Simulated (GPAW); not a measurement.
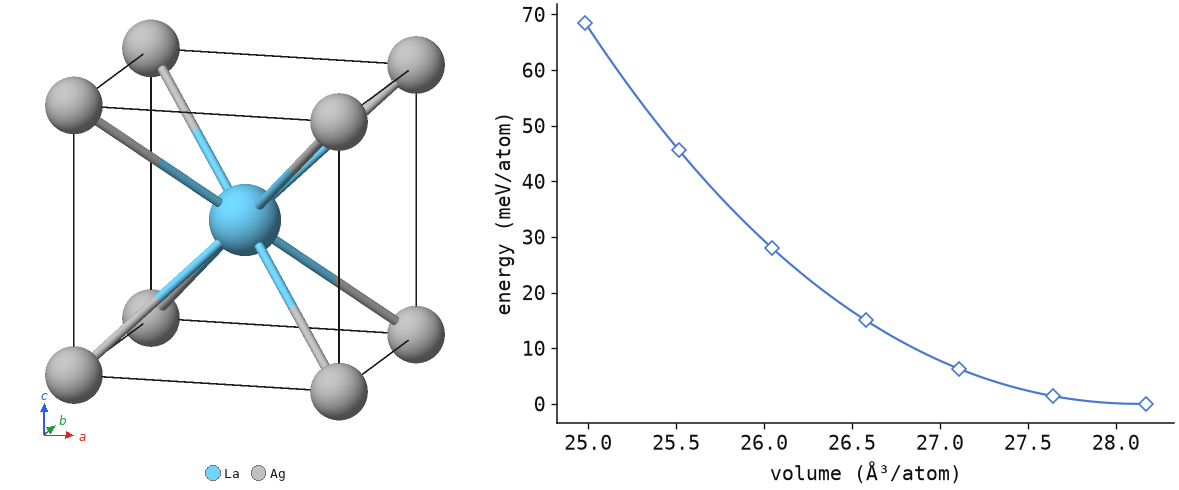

The plot gives the computed energy against volume for LaAg, space group Pm-3m (No. 221). The conventional cell is drawn beside the plot.

Structure:
```xyz
2
Lattice="3.7600 0.0000 0.0000 0.0000 3.7600 0.0000 0.0000 0.0000 3.7600" Properties=species:S:1:pos:R:3 pbc="T T T"
La    1.8800    1.8800    1.8800
Ag    0.0000    0.0000    0.0000
```

How it was computed, with GPAW 26.7.0: PAW DFT in plane waves, on a grid or in atomic orbitals, no spin polarisation; energies at scaled volumes of the given cell, shape and fractions fixed, counted from the fit's minimum, third-order Birch-Murnaghan fit. Level: PBE.

- k mesh: 7×7×7
- occupations: Fermi–Dirac
- smearing width: 0.05 eV
- potentials: GPAW PAW data sets (gpaw data 1.2.1)
- wave cutoff: 800 eV
- program settings: basis pw

This calculation gives: equilibrium volume 28.13 Å³/atom and bulk modulus 50.7 GPa.

Now La is replaced by Cl on all its sites, which gives AgCl in the same structure. The second calculation uses wave cutoff 600 eV and k mesh 8×8×8. Predict the effect.

The equilibrium volume falls from 28.13 to 20.25 Å³/atom (−28 %) and the bulk modulus falls from 50.7 to 47.2 GPa (−6.9 %).

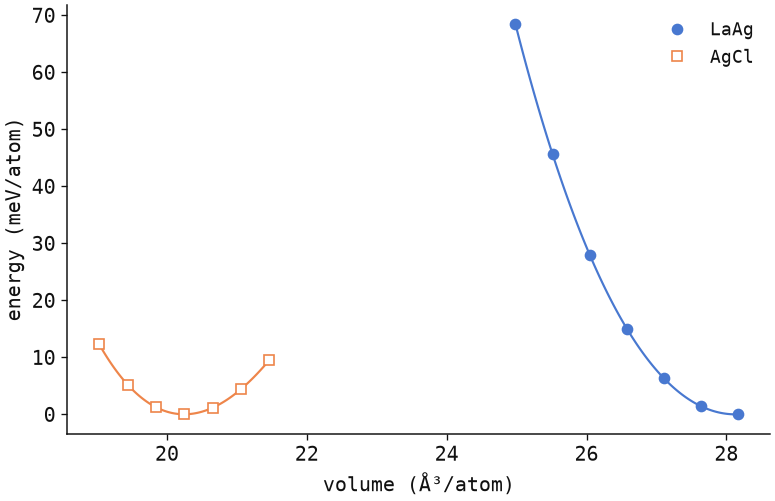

The two results together.

For LaAg, limits of the calculation: compensation charges of f shells cut short; the fit and the printed pressures don't fully agree, or the minimum lies near the end of the range.

V0 and the bulk modulus come from third-order Birch–Murnaghan fits.

Of two timed runs behind this (PBE equation of state; inputs of 2 atoms), the shorter took 69 s of wall time and the longer 2.1 min, on one thread of Intel Xeon 6975P-C (Granite Rapids) or Intel Xeon Platinum 8488C (Sapphire Rapids). The hosts were shared with other jobs, which can slow a run.
